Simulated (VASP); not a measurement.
# How the atoms sit in Mg₃Sb₂

Mg₃Sb₂ (space group P3̄m1, No. 164), with a = 4.554 Å and c = 7.182 Å. Cell and atoms were relaxed with PBEsol in VASP.

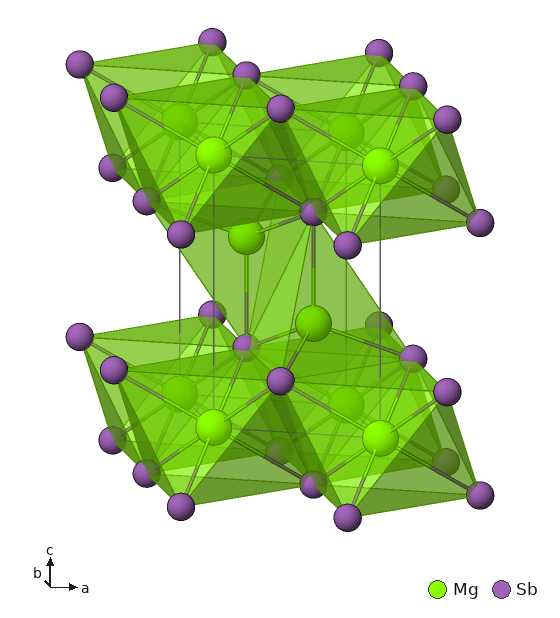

The Mg atoms sit inside the shaded polyhedra. The frame is the conventional cell. Atoms beyond the cell are drawn where they complete the neighbours of those inside.

Of the 3 Mg atoms in the cell, 2 have four Sb neighbours, 2.82–2.94 Å away, at the corners of a tetrahedron. The other 1 has six Sb neighbours, 3.08 Å away, at the corners of an octahedron. Each Sb is bound to seven Mg. The bonds link all atoms into one three-dimensional net.

With 1 formula unit in a cell of 129.0 Å³ the density is 4.07 g/cm³.

Cost of the run (VASP, cell relaxation, PBEsol, Mg3Sb2, 5 atoms, k-mesh 8×8×4, cutoff 200 eV): 31 s of wall time on 4 MPI ranks of AMD EPYC 7R43 (Zen 3), shared host.
